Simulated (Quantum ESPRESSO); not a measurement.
# InP: infrared lines

InP in the cubic space group F4̄3m, with a = 5.961 Å. Zone-centre modes computed with PBE in Quantum ESPRESSO (a plane-wave cutoff of 952 eV and 12 × 12 × 12 k-points), at the computed lattice constants. Each line is drawn with a width of 6 cm⁻¹, chosen for the plot; the lines are those of transverse modes, and the longitudinal ones of polar modes lie higher.

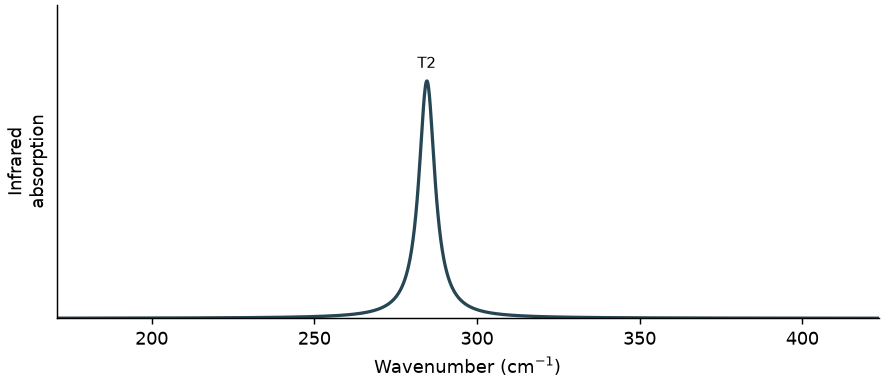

With two atoms in the primitive cell there are 3 optical modes. The two transverse ones lie at 284.6 cm⁻¹; the longitudinal one is lifted by its electric field.

Wall times in the study that this comes from, which may hold more runs than are used here (PBE, InP, 2 atoms, k-mesh 12×12×12, cutoff 70 Ry), on shared hosts:

| program | run | hardware | wall time |
| --- | --- | --- | --- |
| Quantum ESPRESSO's pw.x | SCF | 4 MPI ranks of Intel Xeon Platinum 8488C (Sapphire Rapids) | 15 s |
| Quantum ESPRESSO's ph.x | phonons by linear response | 4 MPI ranks of Intel Xeon Platinum 8488C (Sapphire Rapids) | 4.9 min |
| Quantum ESPRESSO's dynmat.x | zone-centre modes, IR and Raman | 1 thread of Intel Xeon Platinum 8488C (Sapphire Rapids) | 0.66 s |

Each time is that of one step. Some steps read the files of earlier runs, which need not all be listed here.

[This study's Quantum ESPRESSO runs used version 7.5.]
